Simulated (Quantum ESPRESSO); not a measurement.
# BN (P6_3/mmc): functionals and potentials for phonons, part 2 of 4

Aim: how far do the phonons of BN (P6_3/mmc) hang on the functional and the potentials?

Quantum ESPRESSO 7.5; DFT LDA, scalar-relativistic, plane waves, PseudoDojo norm-conserving pseudopotentials.

So far. Step 2 (A probe with smearing): A gap of 4.3 eV opens on this mesh, so the crystal is taken as an insulator; the start stands at -2.9 GPa. Step 4 (Self-consistent run for the response): The cell stands at -0.0057 GPa, close enough for phonons.

The database entry behind the starting cell differs from later determinations by our own check (about 0.3 % short, minor phase), so it need not match the best structure at ambient conditions.

### Step 5. Linear response at Γ

At q = 0 one unit cell holds all displacements; symmetry groups them into irreducible representations that are solved one by one. The response to a field gives ε∞ and the Born charges, which polar modes need.

Contents of ph.in:

```
phonons
&inputph
   prefix = 'x'
   outdir = './tmp'
   fildyn = 'g.dyn'
   tr2_ph = 1.0d-18
   epsil = .true.
/
0.000000000000 0.000000000000 0.000000000000
```

Run with:

```
> OMP_NUM_THREADS=1 mpirun -n 4 ph.x -nk 4 -in ph.in > ph.out
```

Log:

```text
[banners, grids, parts of the stress and lines that vanish by symmetry left out]
[banner, memory and clock lines left out]
Program PHONON v.7.5

     ./tmp/x.save/

     IMPORTANT: XC functional enforced from input :
     Exchange-correlation= PW
                           (   1   4   0   0   0   0   0)
     Any further DFT definition will be discarded
     Please, verify this is what you really want

     G-vector sticks info

     Reading collected, re-writing distributed wavefunctions in ./tmp/

     Number and degeneracy of irreps per q-point
       N         xq(1)         xq(2)         xq(3)   N irreps
       1   0.000000000   0.000000000   0.000000000       8
        1   1   2   2   1   1   2   2

     Calculation of q =    0.0000000   0.0000000   0.0000000

     phonons

     bravais-lattice index     =            4
     lattice parameter (alat)  =       4.7037  a.u.
     unit-cell volume          =     234.6676 (a.u.)^3
     number of atoms/cell      =            4
     number of atomic types    =            2
     kinetic-energy cut-off    =      84.0000  Ry
     charge density cut-off    =     336.0000  Ry
     convergence threshold     =      1.0E-18
     beta                      =       0.7000
     number of iterations used =            4
     Exchange-correlation= PW
                           (   1   4   0   0   0   0   0)

     celldm(1)=    4.70366  celldm(2)=    0.00000  celldm(3)=    2.60384
     celldm(4)=    0.00000  celldm(5)=    0.00000  celldm(6)=    0.00000

     crystal axes: (cart. coord. in units of alat)
               a(1) = (  1.0000  0.0000  0.0000 )
               a(2) = ( -0.5000  0.8660  0.0000 )
               a(3) = (  0.0000  0.0000  2.6038 )

     reciprocal axes: (cart. coord. in units 2 pi/alat)
               b(1) = (  1.0000  0.5774 -0.0000 )
               b(2) = (  0.0000  1.1547  0.0000 )
               b(3) = (  0.0000 -0.0000  0.3840 )

     Atoms inside the unit cell:

     Cartesian axes

     site n.  atom      mass           positions (alat units)
        1  B      10.8100   tau(    1) = (   -0.00000    0.57735    0.65096  )
        2  B      10.8100   tau(    2) = (    0.50000    0.28868    1.95288  )
        3  N      14.0070   tau(    3) = (   -0.00000    0.57735    1.95288  )
        4  N      14.0070   tau(    4) = (    0.50000    0.28868    0.65096  )

     Computing dynamical matrix for
                    q = (   0.0000000   0.0000000   0.0000000 )

     25 Sym.Ops. (with q -> -q+G )

     G cutoff =  188.3008  (  24377 G-vectors)     FFT grid: ( 27, 27, 72)
     number of k points=    36
                       cart. coord. in units 2pi/alat
        k(    1) = (   0.0000000   0.0000000   0.0000000), wk =   0.0061728
        k(    2) = (   0.0000000   0.0000000   0.0960122), wk =   0.0123457
        k(    3) = (   0.0000000   0.0000000  -0.1920244), wk =   0.0061728
        [... further k-points left out ...]

     PseudoPot. # 1 for B  read from file:
     ./pseudo/B.upf
     Pseudo is Norm-conserving + core correction, Zval =  3.0
     Using radial grid of 1498 points,  4 beta functions with:
                l(1) =   0
                l(2) =   0
                l(3) =   1
                l(4) =   1

     PseudoPot. # 2 for N  read from file:
     ./pseudo/N.upf
     Pseudo is Norm-conserving + core correction, Zval =  5.0
     Using radial grid of 1058 points,  4 beta functions with:
                l(1) =   0
                l(2) =   0
                l(3) =   1
                l(4) =   1

     Mode symmetry, D_6h(6/mmm) point group:

     Electric field:
     Dielectric constant
     Born effective charges as d Force / d E

     Atomic displacements:
     There are    8 irreducible representations

     Representation     1      1 modes -  To be done

     Representation     2      1 modes -  To be done

     Representation     3      2 modes -  To be done

     Representation     4      2 modes -  To be done

     Representation     5      1 modes -  To be done

     Representation     6      1 modes -  To be done

     Representation     7      2 modes -  To be done

     Representation     8      2 modes -  To be done

     Alpha used in Ewald sum =   2.8000

     Electric Fields Calculation

      iter #   1   av.it.:   6.6
      thresh= 1.000E-02 alpha_mix =  0.700 |ddv_scf|^2 =  5.056E-07

      iter #   2   av.it.:  10.6
      thresh= 7.110E-05 alpha_mix =  0.700 |ddv_scf|^2 =  2.053E-08

      iter #   3   av.it.:   9.9
      thresh= 1.433E-05 alpha_mix =  0.700 |ddv_scf|^2 =  1.140E-10

      iter #   4   av.it.:  11.2
      thresh= 1.068E-06 alpha_mix =  0.700 |ddv_scf|^2 =  3.915E-12

      iter #   5   av.it.:  10.9
      thresh= 1.979E-07 alpha_mix =  0.700 |ddv_scf|^2 =  2.625E-14

      iter #   6   av.it.:  11.5
      thresh= 1.620E-08 alpha_mix =  0.700 |ddv_scf|^2 =  6.240E-16

      iter #   7   av.it.:  11.9
      thresh= 2.498E-09 alpha_mix =  0.700 |ddv_scf|^2 =  2.727E-18

      iter #   8   av.it.:  11.8
      thresh= 1.651E-10 alpha_mix =  0.700 |ddv_scf|^2 =  2.406E-20

     End of electric fields calculation

          Dielectric constant in cartesian axis

          (       4.846418590       0.000000000       0.000000000 )
          (      -0.000000000       4.846418590       0.000000000 )
          (      -0.000000000       0.000000000       2.847683499 )

          Effective charges (d Force / dE) in cartesian axis without acoustic sum rule applied (asr)

           atom    1  B     Mean Z*:        2.07132
      Ex  (        2.69737       -0.00000       -0.00000 )
      Ey  (       -0.00000        2.69737        0.00000 )
      Ez  (        0.00000        0.00000        0.81922 )
           atom    2  B     Mean Z*:        2.07132
      Ex  (        2.69737       -0.00000        0.00000 )
      Ey  (       -0.00000        2.69737       -0.00000 )
      Ez  (       -0.00000        0.00000        0.81922 )
           atom    3  N     Mean Z*:       -2.07126
      Ex  (       -2.69740        0.00000        0.00000 )
      Ey  (        0.00000       -2.69740       -0.00000 )
      Ez  (        0.00000       -0.00000       -0.81898 )
           atom    4  N     Mean Z*:       -2.07126
      Ex  (       -2.69740        0.00000       -0.00000 )
      Ey  (        0.00000       -2.69740       -0.00000 )
      Ez  (       -0.00000        0.00000       -0.81898 )

          Effective charges Sum: Mean:        0.00013
             -0.00005        0.00000        0.00000
              0.00000       -0.00005        0.00000
             -0.00000       -0.00000        0.00048

          Effective charges (d Force / dE) in cartesian axis with asr applied:
           atom    1  B     Mean Z*:        2.07129
      E*x (        2.69738       -0.00000        0.00000 )
      E*y (       -0.00000        2.69738        0.00000 )
      E*z (        0.00000        0.00000        0.81910 )
           atom    2  B     Mean Z*:        2.07129
      E*x (        2.69738       -0.00000        0.00000 )
      E*y (       -0.00000        2.69738        0.00000 )
      E*z (       -0.00000        0.00000        0.81910 )
           atom    3  N     Mean Z*:       -2.07129
      E*x (       -2.69738        0.00000        0.00000 )
      E*y (        0.00000       -2.69738       -0.00000 )
      E*z (        0.00000       -0.00000       -0.81910 )
           atom    4  N     Mean Z*:       -2.07129
      E*x (       -2.69738        0.00000       -0.00000 )
      E*y (        0.00000       -2.69738       -0.00000 )
      E*z (       -0.00000        0.00000       -0.81910 )

     Representation #   1 mode #   1

     Self-consistent Calculation

      iter #   1   av.it.:   6.2
      thresh= 1.000E-02 alpha_mix =  0.700 |ddv_scf|^2 =  3.222E-05

      iter #   2   av.it.:   9.5
      thresh= 5.676E-04 alpha_mix =  0.700 |ddv_scf|^2 =  3.781E-05

      iter #   3   av.it.:   8.8
      thresh= 6.149E-04 alpha_mix =  0.700 |ddv_scf|^2 =  4.974E-10

      iter #   4   av.it.:   9.4
      thresh= 2.230E-06 alpha_mix =  0.700 |ddv_scf|^2 =  1.454E-11

      iter #   5   av.it.:   9.6
      thresh= 3.813E-07 alpha_mix =  0.700 |ddv_scf|^2 =  1.211E-13

      iter #   6   av.it.:   9.2
      thresh= 3.480E-08 alpha_mix =  0.700 |ddv_scf|^2 =  3.461E-16

[...]
End of self-consistent calculation

     Convergence has been achieved

     Representation #   2 mode #   2

     Self-consistent Calculation

[...]
End of self-consistent calculation

     Convergence has been achieved

     Representation #   3 modes #   3   4

     Self-consistent Calculation

[...]
End of self-consistent calculation

     Convergence has been achieved

     Representation #   4 modes #   5   6

     Self-consistent Calculation

[...]
End of self-consistent calculation

     Convergence has been achieved

     Representation #   5 mode #   7

     Self-consistent Calculation

[...]
End of self-consistent calculation

     Convergence has been achieved

     Representation #   6 mode #   8

     Self-consistent Calculation

[...]
End of self-consistent calculation

     Convergence has been achieved

     Representation #   7 modes #   9  10

     Self-consistent Calculation

[...]
iter #   7   av.it.:  11.2
      thresh= 1.494E-10 alpha_mix =  0.700 |ddv_scf|^2 =  1.605E-19

     End of self-consistent calculation

     Convergence has been achieved

     Representation #   8 modes #  11  12

     Self-consistent Calculation

      iter #   1   av.it.:   5.7
      thresh= 1.000E-02 alpha_mix =  0.700 |ddv_scf|^2 =  1.722E-08

      iter #   2   av.it.:  11.2
      thresh= 1.312E-05 alpha_mix =  0.700 |ddv_scf|^2 =  2.085E-10

      iter #   3   av.it.:  11.0
      thresh= 1.444E-06 alpha_mix =  0.700 |ddv_scf|^2 =  7.709E-12

      iter #   4   av.it.:  11.0
      thresh= 2.776E-07 alpha_mix =  0.700 |ddv_scf|^2 =  1.484E-13

      iter #   5   av.it.:  10.8
      thresh= 3.852E-08 alpha_mix =  0.700 |ddv_scf|^2 =  2.510E-16

      iter #   6   av.it.:  11.5
      thresh= 1.584E-09 alpha_mix =  0.700 |ddv_scf|^2 =  5.970E-19

     End of self-consistent calculation

     Convergence has been achieved

     Number of q in the star =    1
     List of q in the star:
          1   0.000000000   0.000000000   0.000000000

          Dielectric constant in cartesian axis

          (       4.846418590       0.000000000       0.000000000 )
          (      -0.000000000       4.846418590       0.000000000 )
          (      -0.000000000       0.000000000       2.847683499 )

          Effective charges (d Force / dE) in cartesian axis without acoustic sum rule applied (asr)

           atom    1  B     Mean Z*:        2.07132
      Ex  (        2.69737       -0.00000       -0.00000 )
      Ey  (       -0.00000        2.69737        0.00000 )
      Ez  (        0.00000        0.00000        0.81922 )
           atom    2  B     Mean Z*:        2.07132
      Ex  (        2.69737       -0.00000        0.00000 )
      Ey  (       -0.00000        2.69737       -0.00000 )
      Ez  (       -0.00000        0.00000        0.81922 )
           atom    3  N     Mean Z*:       -2.07126
      Ex  (       -2.69740        0.00000        0.00000 )
      Ey  (        0.00000       -2.69740       -0.00000 )
      Ez  (        0.00000       -0.00000       -0.81898 )
           atom    4  N     Mean Z*:       -2.07126
      Ex  (       -2.69740        0.00000       -0.00000 )
      Ey  (        0.00000       -2.69740       -0.00000 )
      Ez  (       -0.00000        0.00000       -0.81898 )

          Effective charges Sum: Mean:        0.00013
             -0.00005        0.00000        0.00000
              0.00000       -0.00005        0.00000
             -0.00000       -0.00000        0.00048

          Effective charges (d Force / dE) in cartesian axis with asr applied:
           atom    1  B     Mean Z*:        2.07129
      E*x (        2.69738       -0.00000        0.00000 )
      E*y (       -0.00000        2.69738        0.00000 )
      E*z (        0.00000        0.00000        0.81910 )
           atom    2  B     Mean Z*:        2.07129
      E*x (        2.69738       -0.00000        0.00000 )
      E*y (       -0.00000        2.69738        0.00000 )
      E*z (       -0.00000        0.00000        0.81910 )
           atom    3  N     Mean Z*:       -2.07129
      E*x (       -2.69738        0.00000        0.00000 )
      E*y (        0.00000       -2.69738       -0.00000 )
      E*z (        0.00000       -0.00000       -0.81910 )
           atom    4  N     Mean Z*:       -2.07129
      E*x (       -2.69738        0.00000       -0.00000 )
      E*y (        0.00000       -2.69738       -0.00000 )
      E*z (       -0.00000        0.00000       -0.81910 )

     Diagonalizing the dynamical matrix

     q = (    0.000000000   0.000000000   0.000000000 )

 **************************************************************************
     freq (    1) =      -0.076980 [THz] =      -2.567764 [cm-1]
     freq (    2) =      -0.076980 [THz] =      -2.567764 [cm-1]
     freq (    3) =      -0.057343 [THz] =      -1.912747 [cm-1]
     freq (    4) =       1.513665 [THz] =      50.490439 [cm-1]
     freq (    5) =       1.513665 [THz] =      50.490439 [cm-1]
     freq (    6) =       3.425727 [THz] =     114.269964 [cm-1]
     freq (    7) =      22.669829 [THz] =     756.184105 [cm-1]
     freq (    8) =      24.503072 [THz] =     817.334515 [cm-1]
     freq (    9) =      41.551158 [THz] =    1385.997428 [cm-1]
     freq (   10) =      41.551158 [THz] =    1385.997428 [cm-1]
     freq (   11) =      41.552084 [THz] =    1386.028319 [cm-1]
     freq (   12) =      41.552084 [THz] =    1386.028319 [cm-1]
 **************************************************************************

     Mode symmetry, D_6h(6/mmm) point group:

     freq (   1-   2) =         -2.6  [cm-1]   --> E_1u            I
     freq (   3-   3) =         -1.9  [cm-1]   --> A_2u            I
     freq (   4-   5) =         50.5  [cm-1]   --> E_2g            R
     freq (   6-   6) =        114.3  [cm-1]   --> B_1g
     freq (   7-   7) =        756.2  [cm-1]   --> A_2u            I
     freq (   8-   8) =        817.3  [cm-1]   --> B_1g
     freq (   9-  10) =       1386.0  [cm-1]   --> E_2g            R
     freq (  11-  12) =       1386.0  [cm-1]   --> E_1u            I
```

Run time: 4.3 min. Hardware: 4 MPI ranks of Arm Neoverse N1, shared host.

Numbers from this step:

```yaml
miss_of_the_charge_sum_rule: 4.80e-4 e
largest_acoustic_frequency_at_the_zone_centre_before_the_sum_rule: -2.57 cm⁻¹
highest_optical_zone_centre_mode_no_lo_to_term: 1386 cm⁻¹
lowest_optical_zone_centre_mode: 50.49 cm⁻¹
mean_high_frequency_dielectric_constant: 4.180
largest_born_charge_in_size_third_of_the_trace: 2.071 e
```

Born charge (rows field, columns displacement), before the sum rule (e), principal values of the symmetric part by kind of site:

```
atom  atoms with these values    low  middle   high   mean
  B1                        2   0.82    2.70   2.70   2.07
  N3                        2  -2.70   -2.70  -0.82  -2.07
```

In full for B1:

```
2.70 0.00 0.00
0.00 2.70 0.00
0.00 0.00 0.82
```

High-frequency dielectric tensor:

```
4.85 0.00 0.00
0.00 4.85 0.00
0.00 0.00 2.85
```

The acoustic modes at Γ come out as far as 2.6 cm⁻¹ from zero, where they should vanish, a small numerical error; the Born charges miss their sum rule by 4.8e-4 e, which is good.

### Step 6. Modes with the sum rule

A rigid shift of the crystal must cost nothing, but grids and finite bases break this; the acoustic sum rule is imposed before the matrix is diagonalised again. With Born charges the intensities follow, and the static dielectric tensor.

Contents of dynmat.in:

```
&input
   fildyn = 'g.dyn'
   asr = 'crystal'
   fileig = 'dynmat.eig'
   lperm = .true.
/
```

Run with:

```
> dynmat.x -in dynmat.in > dynmat.out
```

Log:

```text
[banner, memory and clock lines left out]
Program DYNMAT v.7.5

     Reading Dynamical Matrix from file g.dyn
     ...Force constants read
     ...epsilon and Z* read
     Acoustic Sum Rule: || Z*(ASR) - Z*(orig)|| =    2.438189E-04
     Acoustic Sum Rule: ||dyn(ASR) - dyn(orig)||=    1.439561E-05
     A direction for q was not specified:TO-LO splitting will be absent

     Polarizability (A^3 units)
     multiply by 0.485423 for Clausius-Mossotti correction
        10.643960   -0.000000   -0.000000
         0.000000   10.643960    0.000000
         0.000000    0.000000    5.112982

     IR activities are in (D/A)^2/amu units

# mode   [cm-1]    [THz]      IR
    1     -0.00   -0.0000    0.0000
    2      0.00    0.0000    0.0000
    3      0.00    0.0000    0.0000
    4     50.49    1.5137    0.0000
    5     50.49    1.5137    0.0000
    6    114.27    3.4257    0.0000
    7    756.18   22.6698    5.0740
    8    817.33   24.5031    0.0000
    9   1386.00   41.5512    0.0000
   10   1386.00   41.5512    0.0000
   11   1386.03   41.5521   55.0253
   12   1386.03   41.5521   55.0253

Electronic dielectric permittivity tensor (relative, adimensional)
         4.846419   -0.000000   -0.000000
         0.000000    4.846419    0.000000
         0.000000    0.000000    2.847683

 ... with zone-center polar mode contributions
         6.603191    0.000000    0.000000
         0.000000    6.603191    0.000000
         0.000000    0.000000    3.391930

[end of the log left out, with the tail of the file of modes that dynmat.x writes under the same name]
```

Wall time 0.49 s (1 thread).

This step gave:

* mean static dielectric constant: 5.533

Unit eigenvectors of the mass-weighted matrix after the sum rule; no LO-TO term. The modes at Γ (shares of kinetic energy by element, %):

```
mode  frequency (cm⁻¹)  B %  N %
   1               0.0   44   56
   2               0.0   44   56
   3               0.0   44   56
   4              50.5   44   56
   5              50.5   44   56
   6             114.3   44   56
   7             756.2   56   44
   8             817.3   56   44
   9            1386.0   56   44
  10            1386.0   56   44
  11            1386.0   56   44
  12            1386.0   56   44
```

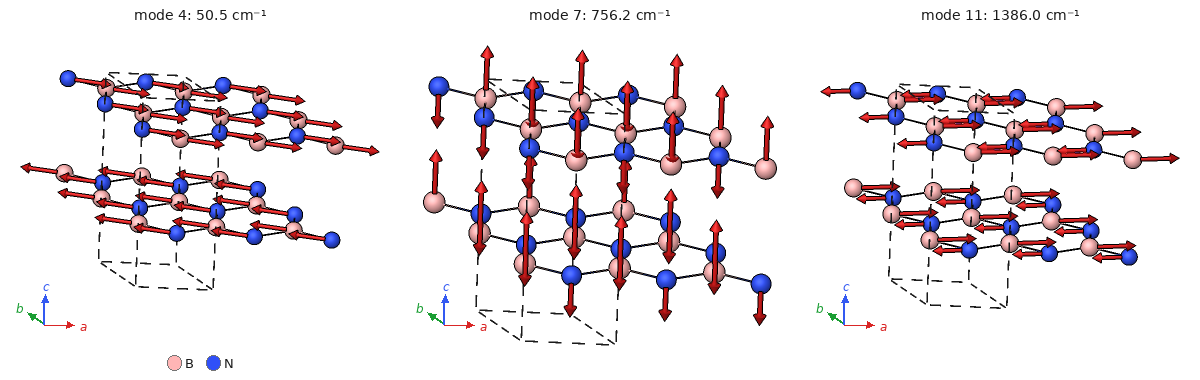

Displacement patterns of modes 4, 7 and 11 at Γ; arrows are exaggerated. 3×3×1 cells are drawn.

Degenerate modes summed, no LO-TO term. Lines of the infrared spectrum (strongest = 100):

```csv
position (cm⁻¹),lines merged,"IR intensity, relative"
50,2,0.0
114,1,0.0
756,1,4.6
817,1,0.0
1386,4,100
```

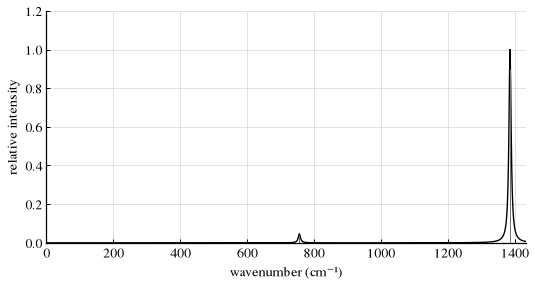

The infrared spectrum, broadened with Lorentzians of width 8 cm⁻¹; bars mark the lines.

Static dielectric tensor (ions relaxed, fixed cell):

```
6.60 0.00 0.00
0.00 6.60 0.00
0.00 0.00 3.39
```

The rule moves no optical mode by more than 0.1 cm⁻¹.

### Step 7. The LO-TO splitting (1 0 0)

A longitudinal polar mode sets up a macroscopic field that stiffens it; the term hangs on the direction from which q goes to zero.

Contents of dynmat.in:

```
&input
   fildyn = 'g.dyn'
   asr = 'crystal'
   fileig = 'dynmat.eig'
   q(1) = 1.0
   q(2) = 0.0
   q(3) = 0.0
/
```

Run with:

```
> dynmat.x -in dynmat.in > dynmat.out
```

Log:

```text
[banner, memory and clock lines left out]
Program DYNMAT v.7.5

     Reading Dynamical Matrix from file g.dyn
     ...Force constants read
     ...epsilon and Z* read
     Acoustic Sum Rule: || Z*(ASR) - Z*(orig)|| =    2.438189E-04
     Acoustic Sum Rule: ||dyn(ASR) - dyn(orig)||=    1.439561E-05

     Polarizability (A^3 units)
     multiply by 0.485423 for Clausius-Mossotti correction
        10.643960   -0.000000   -0.000000
         0.000000   10.643960    0.000000
         0.000000    0.000000    5.112982

     IR activities are in (D/A)^2/amu units

# mode   [cm-1]    [THz]      IR
    1     -0.00   -0.0000    0.0000
    2     -0.00   -0.0000    0.0000
    3      0.00    0.0000    0.0000
    4     50.49    1.5137    0.0000
    5     50.49    1.5137    0.0000
    6    114.27    3.4257    0.0000
    7    756.18   22.6698    5.0740
    8    817.33   24.5031    0.0000
    9   1386.00   41.5512    0.0000
   10   1386.00   41.5512    0.0000
   11   1386.03   41.5521   55.0253
   12   1617.85   48.5019   55.0253

[end of the log left out, with the tail of the file of modes that dynmat.x writes under the same name]
```

Elapsed: 0.48 s, on 1 thread.

Numbers from this step:

- highest mode moved by the LO-TO term: 1618 cm⁻¹

Zone-centre frequencies as printed; negative means imaginary. Modes:

```
mode  frequency (cm⁻¹)
   1                 0
   2                 0
   3                 0
   4             50.49
   5             50.49
   6             114.3
   7             756.2
   8             817.3
   9              1386
  10              1386
  11              1386
  12              1618
```

The field moves one mode, from 1386 to 1618 cm⁻¹; the others stay.

(Continued in part 3 of 4.)

[Host names and launcher messages were left out of these logs when they were recorded.]

[Logs are printed without paths, hosts, clocks, repeated set-up lines and the standing remarks that a program may print on its own settings, such as how far it seeks lower states.]

[Hosts, paths, dates, database ids (printed as entryN), source tags and the programs' standing remarks are cut or masked in the printed files.]
